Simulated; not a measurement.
# Geometry relaxation, with input and output: Mo10N (part 1 of 4)

The run: geometry relaxation of Mo10N (slab, 22 atoms in the cell). Method and program: DFT PBE+D3(BJ), scalar-relativistic, plane waves, PAW, no spin polarisation.

The structure derives from an entry of the Crystallography Open Database. The input holds or restrains some coordinates. Forces given for the steps count only the free coordinates. It belongs to a series of runs on one base structure; here: 1 N2 a cell, tilted, over a bridge Mo-Mo site. Figures and captions count atoms from 1; the log counts them from 0 in places.

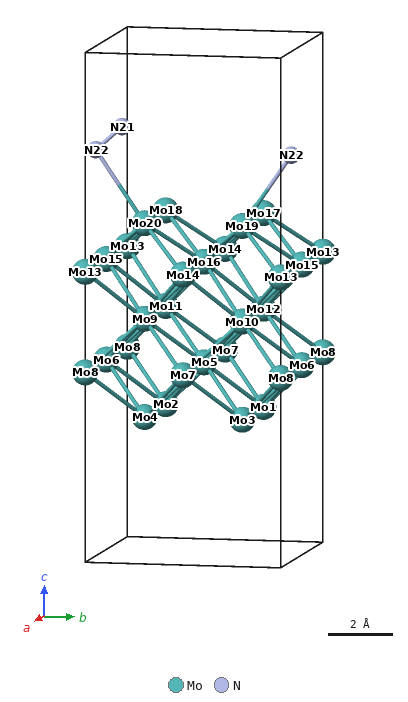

**Figure 1.** The input geometry (ball-and-stick view of the cell of the calculation, with the vacuum cut short, seen slightly off an axis; atoms are numbered from 1 in the order of the input). An atom can appear more than once, as a periodic image. Near neighbours in the periodic cell (some may lie outside the picture): Mo has 4 Mo at 2.61 to 2.71 Å; Mo has 8 Mo at 2.61 to 2.76 Å; Mo has 4 Mo at 2.61 Å and 1 N at 2.77 Å; N has 1 N at 1.10 Å; N has 2 Mo at 2.77 Å and 1 N at 1.10 Å.

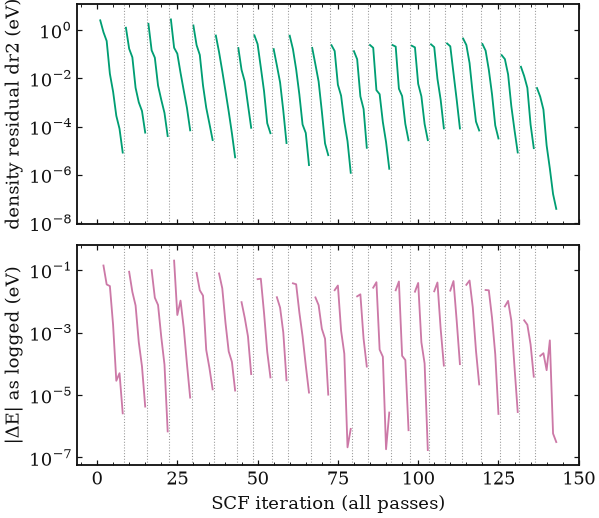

**Figure 2.** Convergence of the self-consistent field: density residual dr2 and size of the energy change against the SCF iteration. The dotted lines part the SCF passes of the relaxation: geometry steps, rejected trials and re-solves on a re-selected basis. The 23 passes take 5 to 8 iterations each, 143 in all.

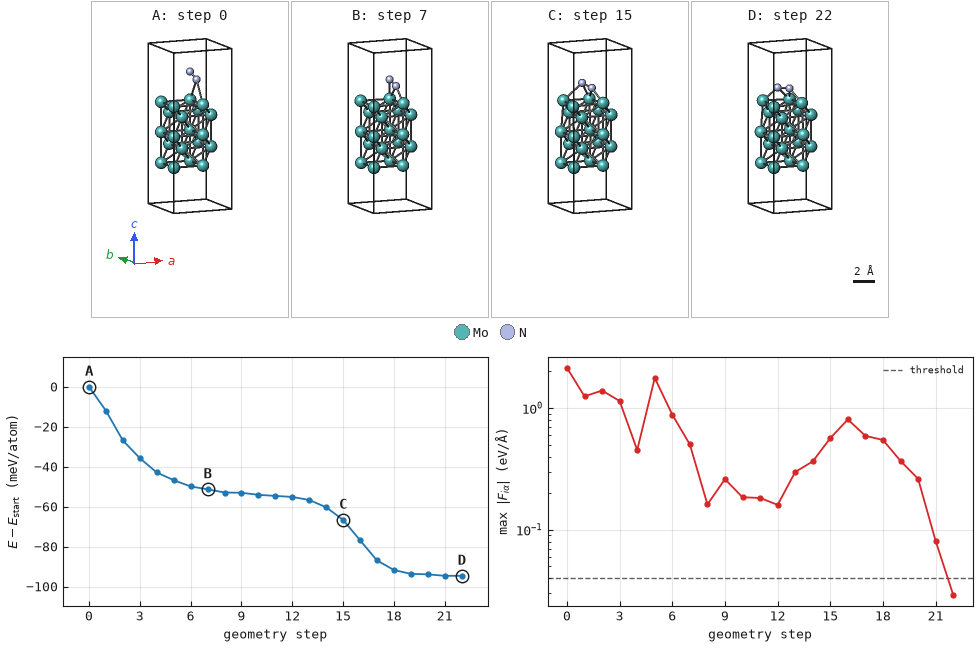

**Figure 3.** Frames of the restrained relaxation (ball-and-stick view of the cell of the calculation, with the vacuum cut short (origin shifted), seen slightly off an axis) above the curves, on which the letters mark them (the first geometry is step 0 here and step 1 in the log).

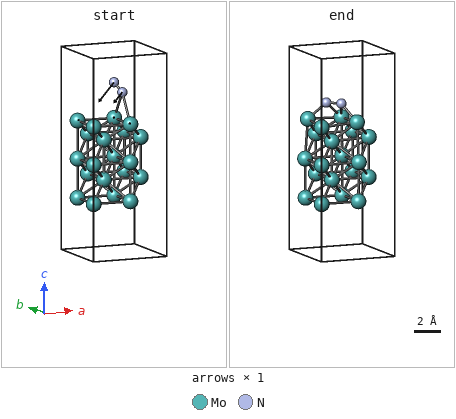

**Figure 4.** Before (left) and after (right) the restrained relaxation, at one scale (ball-and-stick view of the cell of the calculation, with the vacuum cut short (origin shifted), seen slightly off an axis). The black arrows give the displacements, at true length. The atom that moves furthest is N21 (2.03 Å). Largest moves by element: N 2.03 Å, Mo 0.22 Å. The cell stays as it was. Among the contacts that change: Mo18–N21 4.138 → 1.981 Å, Mo20–N21 3.109 → 2.242 Å, Mo19–N22 2.765 → 1.981 Å, Mo20–N22 2.765 → 2.242 Å. New bonds form: Mo18–N21 (4.14 → 1.98 Å), Mo20–N21 (3.11 → 2.24 Å). Among the angles that change: Mo20–N22–N21 97.6° → 73.6°, Mo19–N22–N21 156.4° → 136.0°, Mo19–N22–Mo20 68.9° → 84.3°. The energy falls by 94.6 meV per atom in 22 geometry steps. The largest force component goes from 2.1 to 0.029 eV/Å. (Atoms are counted from 1 in the order of the input.)

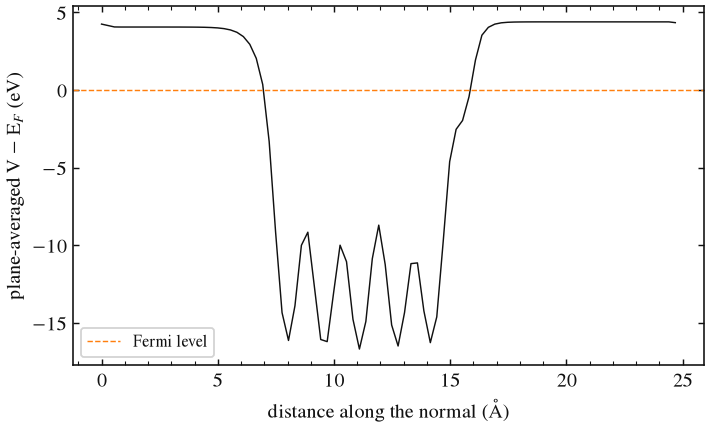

**Figure 5.** Plane average of the electrostatic potential energy of an electron across the cell, from the Fermi level. The vacuum level lies 4.39 eV above the Fermi level on the upper side and 4.05 eV on the lower.

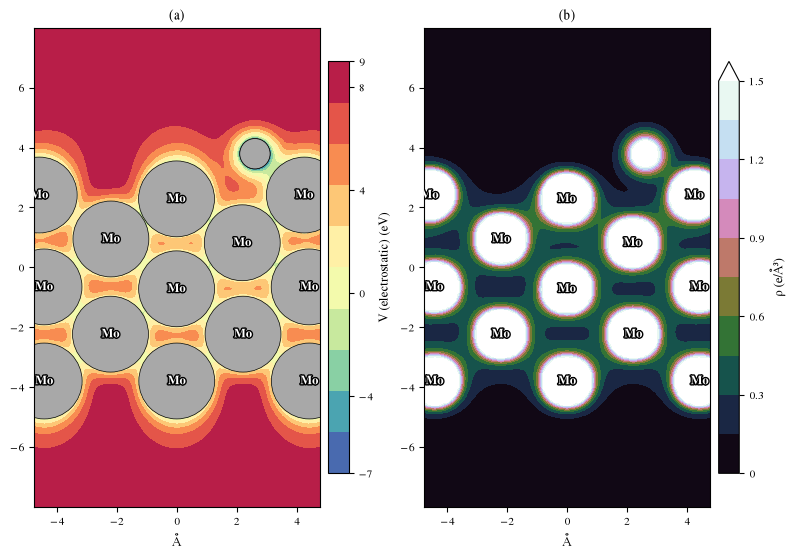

**Figure 6.** (a) electrostatic potential (local pseudopotential plus Hartree) felt by an electron; (b) valence charge density (pseudo) on the (11̄0) plane of the calculation cell, a cut from vacuum to vacuum. Grey discs, where drawn, cover atomic cores. Atoms in the plane: Mo. Mo–Mo (2.57 Å): the density is about 0.52 e/Å³ at the midpoint. Mo–Mo (2.62 Å): ρ is about 0.49 e/Å³ halfway. Mo–Mo (2.69 Å): ρ is about 0.4 e/Å³ halfway. Mo–Mo (2.71 Å): ρ at the midpoint is about 0.41 e/Å³. The density dies away to nearly zero in the vacuum. The fields are those of the smooth PAW valence density.

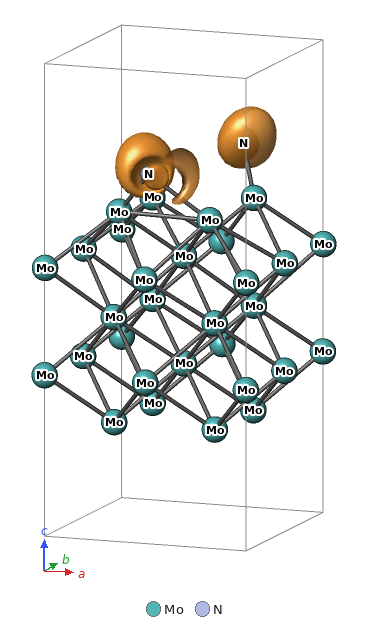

**Figure 7.** Isosurface of the electron localisation function at 0.75 (orange), seen slightly off an axis. Core shells and regions of very low density are left out. Sticks mark near contacts. Profiles from the grid: N–N (1.27 Å): the ELF peaks at about 0.85 between the atoms (inside overlapping PAW spheres, so only a guide); a multiple bond by its length, whose ELF region spreads away from the axis. Mo–N (1.98 Å): the ELF peaks at about 0.80 in the valence shell of N, 0.6 Å from its nucleus, and drops to about 0.25 between the two atoms (no shared pair; the contact is polar).

The input and output of the run follow.

## Input
```yaml
crystal:
  lattice:
    - [6.2604336893, 0.0, 0.0]
    - [0.0, 6.2604336893, 0.0]
    - [0.0, 0.0, 24.9603336893]
  atoms:
    - { symbol: Mo, position: [0.25, 0.75, 0.3205085356] }
    - { symbol: Mo, position: [0.25, 0.25, 0.3205085356] }
    - { symbol: Mo, position: [0.75, 0.75, 0.3205085356] }
    - { symbol: Mo, position: [0.75, 0.25, 0.3205085356] }
    - { symbol: Mo, position: [0.5, 0.5, 0.3832123617] }
    - { symbol: Mo, position: [0.5, 0.0, 0.3832123617] }
    - { symbol: Mo, position: [0.0, 0.5, 0.3832123617] }
    - { symbol: Mo, position: [0.0, 0.0, 0.3832123617] }
    - { symbol: Mo, position: [0.75, 0.25, 0.4447501029] }
    - { symbol: Mo, position: [0.75, 0.75, 0.4447501029] }
    - { symbol: Mo, position: [0.25, 0.25, 0.4447501029] }
    - { symbol: Mo, position: [0.25, 0.75, 0.4447501029] }
    - { symbol: Mo, position: [0.0, 0.0, 0.5105202122] }
    - { symbol: Mo, position: [0.0, 0.5, 0.5105202122] }
    - { symbol: Mo, position: [0.5, 0.0, 0.5105202122] }
    - { symbol: Mo, position: [0.5, 0.5, 0.5105202122] }
    - { symbol: Mo, position: [0.25, 0.75, 0.5656763384] }
    - { symbol: Mo, position: [0.25, 0.25, 0.5656763384] }
    - { symbol: Mo, position: [0.75, 0.75, 0.5656763384] }
    - { symbol: Mo, position: [0.75, 0.25, 0.5656763384] }
    - { symbol: "N", position: [0.6901676621, 1.1216384993, 0.6850617616] }
    - { symbol: "N", position: [0.75, 1.0, 0.6570212711] }
basis:
  ecutwfc: 420
kpoints:
  mp_grid: { grid: [3, 3, 1] }
hamiltonian:
  xc: pbe
  dispersion: d3bj
scf:
  occupations: { method: gaussian, width: 0.1 }
output:
  forces: true
  eigenvalues: true
  write_density: true
  write_potential: true
  elf: true
  volumetric_format: npy
relax:
  adjacent_minimum: "off"
  f_tol: 0.04
  max_steps: 100
  constraints: [{ sites: [0, 1, 2, 3, 4, 5, 6, 7] }]
efield:
  axis: 3
  dipole_correction: true
  ramp_width: 0.04
```

Launched with:
```bash
dft run input.yaml --threads 4 --pin off --max-ram 10240MiB --backend cpu --events-out ev --progress --plain --runs-dir out
```

## What the program printed
```
Engine: dft, aarch64-unknown-linux-gnu
Pseudopotentials: kind: paw
Pseudopotential: Mo, paw, valence charge 14, recommended cutoff 420 eV (normal), Mo.paw
Pseudopotential: N, paw, valence charge 5, recommended cutoff 420 eV (normal), N.paw
Functional definition: PBE
  parameter kappa = 0.804
  parameter beta = 0.06672455060314922
  exchange = pbe_x(kappa = kappa, mu = beta*pi^2/3)
  correlation = pbe_c(beta = beta)
Crystal: 22 atoms, lattice volume = 978.271 Å³
Basis set: ecut = 420 eV, 19151 PW (Γ), exchange–correlation on 90×90×360 points (8 copies of the dense FFT grid, shifted against one another)
Bands: 174, of which v1, the nominal top of the filled ones, is band 145 counted from 1 (144 counted from 0)
Symmetry: 1 space group operations
Space group: P1 (ITA 1), of the structure as read, at distance tolerance 9.9e-5 Å
k-points: 5 of 9 (time reversal used)
Non-local potential: Mo, projectors of the file, l = 0: 3, l = 1: 2, l = 2: 2, l = 3: 1
Non-local potential: N, projectors of the file, l = 0: 2, l = 1: 2, l = 2: 1
PAW form: soft (Blöchl's): semilocal exchange-correlation on the pseudo side does not see the compensation charge
PAW one-centre angular grid: Mo, 590 points (default); XC on 64 Gauss nodes
PAW one-centre angular grid: N, 110 points (default); XC on 64 Gauss nodes
Initial density: superposition of atomic densities (neutral atoms: chi_scale 0, normalization atom), corrected by the library's trained network
Initial wavefunctions: pseudopotential atomic-orbital guess
Functional: x = pbe(κ = 0.804, μ = 0.2195149727645171), c = pbe(β = 0.06672455060314922)
SCF iter   1: F=—  HF=-99882.314352 eV  |F-HF|=—  |Δ(HF+E_count)|=         —  Δρ=8.86e-3  dr2=2.56e0  ethr=1.77e-3  p=-0.080 e·Å  D=-1.48e-2 V/Å  ΔV_dip=0.37 eV  dr2_dipole=3.05e-3  V_vac-E_F(+/−)=4.39/4.02 eV  ⟨swp⟩=9.2  Hψ=4334  notcnv=0
efield: sawtooth ramp at fractional position 0.9828 (placed from the atoms, in the widest stretch of the axis that holds none; the zero of the levels goes with the place), width 0.0400; the density the first Hamiltonian is built on has a dipole p = -0.080 e·Å; the dipole correction subtracts the counter field D = -1.48e-2 V/Å, which shifts the + side's vacuum level by +0.37 eV against the − side's; the planar-averaged density in the ramp window peaks in size at 1.2e-5 e/Å³
preconditioner: auto → LDOS  [metal: Δε(μ)=0.008 eV  Ē_g=4.012 eV  σ=0.100 eV  W_gap=0.05  n_scr=156 (ndim 8)  ℏωp=13.4 eV  f_vac=0.579  D(μ)=23.92/eV (n_scr^D=148)  β→1.0]
SCF iter   2: F=—  HF=-99882.173901 eV  |F-HF|=—  |Δ(HF+E_count)|=   1.40e-1  Δρ=5.32e-3  dr2=8.28e-1  ethr=8.81e-4  p=0.013 e·Å  D=2.33e-3 V/Å  ΔV_dip=-0.06 eV  dr2_dipole=4.06e-2  V_vac-E_F(+/−)=3.94/4.00 eV  ⟨swp⟩=2.0  Hψ=1393  notcnv=0  defer=77
SCF iter   3: F=—  HF=-99882.139243 eV  |F-HF|=—  |Δ(HF+E_count)|=   3.47e-2  Δρ=3.67e-3  dr2=3.56e-1  ethr=2.85e-4  p=0.016 e·Å  D=3.03e-3 V/Å  ΔV_dip=-0.08 eV  dr2_dipole=1.20e-3  V_vac-E_F(+/−)=3.95/4.02 eV  ⟨swp⟩=2.0  Hψ=1336  notcnv=0  defer=53
SCF iter   4: F=—  HF=-99882.108508 eV  |F-HF|=—  |Δ(HF+E_count)|=   3.07e-2  Δρ=7.64e-4  dr2=1.55e-2  ethr=1.23e-4  p=0.027 e·Å  D=5.05e-3 V/Å  ΔV_dip=-0.13 eV  dr2_dipole=4.29e-5  V_vac-E_F(+/−)=3.90/4.03 eV  ⟨swp⟩=2.0  Hψ=1047  notcnv=0  defer=53
SCF iter   5: F=—  HF=-99882.106772 eV  |F-HF|=—  |Δ(HF+E_count)|=   1.74e-3  Δρ=3.20e-4  dr2=2.81e-3  ethr=5.35e-6  p=0.036 e·Å  D=6.66e-3 V/Å  ΔV_dip=-0.17 eV  dr2_dipole=2.79e-5  V_vac-E_F(+/−)=3.87/4.04 eV  ⟨swp⟩=2.0  Hψ=1193  notcnv=0  defer=74
SCF iter   6: F=—  HF=-99882.106744 eV  |F-HF|=—  |Δ(HF+E_count)|=   2.84e-5  Δρ=1.01e-4  dr2=2.79e-4  ethr=9.70e-7  p=0.041 e·Å  D=7.60e-3 V/Å  ΔV_dip=-0.19 eV  dr2_dipole=8.50e-7  V_vac-E_F(+/−)=3.85/4.04 eV  ⟨swp⟩=2.2  Hψ=1120  notcnv=0  defer=74
SCF iter   7: F=—  HF=-99882.106794 eV  |F-HF|=—  |Δ(HF+E_count)|=   4.96e-5  Δρ=5.38e-5  dr2=8.06e-5  ethr=9.61e-8  p=0.043 e·Å  D=7.89e-3 V/Å  ΔV_dip=-0.20 eV  dr2_dipole=1.43e-7  V_vac-E_F(+/−)=3.85/4.05 eV  ⟨swp⟩=2.4  Hψ=1116  notcnv=0  defer=74
SCF iter   8: F=-99882.106797 eV  HF=-99882.106796 eV  |F-HF|=3.87e-7  |Δ(HF+E_count)|=   2.57e-6  Δρ=1.76e-5  dr2=8.28e-6  ethr=1.38e-8  p=0.043 e·Å  D=8.02e-3 V/Å  ΔV_dip=-0.20 eV  dr2_dipole=3.75e-7  V_vac-E_F(+/−)=3.85/4.05 eV  ⟨swp⟩=25.8  Hψ=9826  notcnv=0
SCF 1 converged in 8 iterations: F = -99882.106797 eV  dr2 = 8.28e-6
  greatest PAW one-centre occupation: 0.998 electrons in one spin orbital (limit 2), on the Mo atom at site 17 (counted from 0), in its partial waves of l = 0
relax step   1: F+E_penalty+E_count = -99882.10679660 eV  Δ(F+E_penalty+E_count) = +0.000e0 eV  max|allowed force component| = 2.140e0 eV/Å  Δτ_max = 0.0000 Å  (8 SCF iters, dr2 threshold 4.00e-5 eV, accepted)
Initial density: handed on by an earlier stage of this run
Initial wavefunctions: those handed on with the density
iter 1 solved again at ethr=4.30e-4 eV; its pass at ethr=3.10e-3 eV (dr2=1.25e0 eV) is discarded
SCF iter   1: F=—  HF=-99882.487388 eV  |F-HF|=—  |Δ(HF+E_count)|=         —  Δρ=1.18e-2  dr2=1.26e0  ethr=4.30e-4  p=0.043 e·Å  D=8.02e-3 V/Å  ΔV_dip=-0.20 eV  dr2_dipole=3.54e-1  V_vac-E_F(+/−)=3.87/4.07 eV  ⟨swp⟩=2.0  Hψ=3185  notcnv=0  defer=55
efield: sawtooth ramp at fractional position 0.9828 (handed on by an earlier solve), width 0.0400; the density the first Hamiltonian is built on has a dipole p = 0.043 e·Å; the dipole correction subtracts the counter field D = 8.02e-3 V/Å, which shifts the + side's vacuum level by -0.20 eV against the − side's; the planar-averaged density in the ramp window peaks in size at 1.4e-6 e/Å³
preconditioner: auto → LDOS  [metal: Δε(μ)=0.017 eV  Ē_g=3.997 eV  σ=0.100 eV  W_gap=0.10  n_scr=156 (ndim 8)  ℏωp=13.4 eV  f_vac=0.579  D(μ)=25.70/eV (n_scr^D=156)  β→1.0]
SCF iter   2: F=—  HF=-99882.398938 eV  |F-HF|=—  |Δ(HF+E_count)|=   8.85e-2  Δρ=3.97e-3  dr2=1.70e-1  ethr=4.30e-4  p=-0.015 e·Å  D=-2.80e-3 V/Å  ΔV_dip=0.07 eV  dr2_dipole=1.13e-3  V_vac-E_F(+/−)=4.12/4.05 eV  ⟨swp⟩=3.0  Hψ=1340  notcnv=0  defer=55
SCF iter   3: F=—  HF=-99882.378919 eV  |F-HF|=—  |Δ(HF+E_count)|=   2.00e-2  Δρ=1.69e-3  dr2=7.49e-2  ethr=5.85e-5  p=-0.019 e·Å  D=-3.59e-3 V/Å  ΔV_dip=0.09 eV  dr2_dipole=9.28e-4  V_vac-E_F(+/−)=4.15/4.06 eV  ⟨swp⟩=2.8  Hψ=1391  notcnv=0  defer=63
SCF iter   4: F=—  HF=-99882.371562 eV  |F-HF|=—  |Δ(HF+E_count)|=   7.36e-3  Δρ=4.80e-4  dr2=4.07e-3  ethr=2.58e-5  p=-0.022 e·Å  D=-4.11e-3 V/Å  ΔV_dip=0.10 eV  dr2_dipole=2.14e-6  V_vac-E_F(+/−)=4.16/4.06 eV  ⟨swp⟩=2.0  Hψ=1119  notcnv=0  defer=63
SCF iter   5: F=—  HF=-99882.371071 eV  |F-HF|=—  |Δ(HF+E_count)|=   4.91e-4  Δρ=1.66e-4  dr2=1.01e-3  ethr=1.40e-6  p=-0.024 e·Å  D=-4.41e-3 V/Å  ΔV_dip=0.11 eV  dr2_dipole=9.22e-7  V_vac-E_F(+/−)=4.17/4.06 eV  ⟨swp⟩=2.4  Hψ=1218  notcnv=0  defer=62
SCF iter   6: F=—  HF=-99882.371152 eV  |F-HF|=—  |Δ(HF+E_count)|=   8.13e-5  Δρ=1.17e-4  dr2=4.39e-4  ethr=3.49e-7  p=-0.025 e·Å  D=-4.67e-3 V/Å  ΔV_dip=0.12 eV  dr2_dipole=5.83e-7  V_vac-E_F(+/−)=4.18/4.06 eV  ⟨swp⟩=2.0  Hψ=1195  notcnv=0  defer=61
SCF iter   7: F=-99882.371113 eV  HF=-99882.371157 eV  |F-HF|=4.40e-5  |Δ(HF+E_count)|=   4.23e-6  Δρ=4.37e-5  dr2=5.59e-5  ethr=3.45e-8  p=-0.026 e·Å  D=-4.84e-3 V/Å  ΔV_dip=0.12 eV  dr2_dipole=1.76e-6  V_vac-E_F(+/−)=4.18/4.06 eV  ⟨swp⟩=26.6  Hψ=9819  notcnv=0
SCF 2 converged in 7 iterations: F = -99882.371113 eV  dr2 = 5.59e-5
relax step   2: F+E_penalty+E_count = -99882.37111277 eV  Δ(F+E_penalty+E_count) = -2.643e-1 eV  max|allowed force component| = 1.248e0 eV/Å  Δτ_max = 0.1993 Å  (7 SCF iters, dr2 threshold 1.00e-4 eV, accepted)
[... from here on the SCF iterations and repeated set-up lines of each step are left out, up to the last step ...]
SCF 3 converged in 7 iterations: F = -99882.698599 eV  dr2 = 4.02e-5
relax step   3: F+E_penalty+E_count = -99882.69859907 eV  Δ(F+E_penalty+E_count) = -3.275e-1 eV  max|allowed force component| = 1.394e0 eV/Å  Δτ_max = 0.1963 Å  (7 SCF iters, dr2 threshold 9.74e-5 eV, accepted)
SCF 4 converged in 7 iterations: F = -99882.893151 eV  dr2 = 6.96e-5
relax step   4: F+E_penalty+E_count = -99882.89315115 eV  Δ(F+E_penalty+E_count) = -1.946e-1 eV  max|allowed force component| = 1.142e0 eV/Å  Δτ_max = 0.1951 Å  (7 SCF iters, dr2 threshold 1.00e-4 eV, accepted)
SCF 5 converged in 7 iterations: F = -99883.050857 eV  dr2 = 2.75e-5
relax step   5: F+E_penalty+E_count = -99883.05085748 eV  Δ(F+E_penalty+E_count) = -1.577e-1 eV  max|allowed force component| = 4.519e-1 eV/Å  Δτ_max = 0.1949 Å  (7 SCF iters, dr2 threshold 1.00e-4 eV, accepted)
SCF 6 converged in 7 iterations: F = -99883.135679 eV  dr2 = 5.27e-6
relax step   6: F+E_penalty+E_count = -99883.13567875 eV  Δ(F+E_penalty+E_count) = -8.482e-2 eV  max|allowed force component| = 1.767e0 eV/Å  Δτ_max = 0.1949 Å  (7 SCF iters, dr2 threshold 3.20e-5 eV, accepted)
SCF 7 converged in 5 iterations: F = -99883.204752 eV  dr2 = 8.86e-5
relax step   7: F+E_penalty+E_count = -99883.20475171 eV  Δ(F+E_penalty+E_count) = -6.907e-2 eV  max|allowed force component| = 8.825e-1 eV/Å  Δτ_max = 0.0506 Å  (5 SCF iters, dr2 threshold 1.00e-4 eV, accepted)
SCF 8 converged in 6 iterations: F = -99883.236055 eV  dr2 = 5.28e-5
relax step   8: F+E_penalty+E_count = -99883.23605499 eV  Δ(F+E_penalty+E_count) = -3.130e-2 eV  max|allowed force component| = 5.021e-1 eV/Å  Δτ_max = 0.2000 Å  (6 SCF iters, dr2 threshold 1.00e-4 eV, accepted)
SCF 9 converged in 5 iterations: F = -99883.271438 eV  dr2 = 2.06e-5
relax step   9: F+E_penalty+E_count = -99883.27143770 eV  Δ(F+E_penalty+E_count) = -3.538e-2 eV  max|allowed force component| = 1.617e-1 eV/Å  Δτ_max = 0.0671 Å  (5 SCF iters, dr2 threshold 6.29e-5 eV, accepted)
SCF 10 converged in 7 iterations: F = -99883.274173 eV  dr2 = 2.51e-6
```

The PBE+D3(BJ) relaxation behind this (22 atoms in its input) needed 16 min on 4 threads of Arm Neoverse V2, with a peak memory of 3.3 GiB. The host was shared, and the program was a development build.
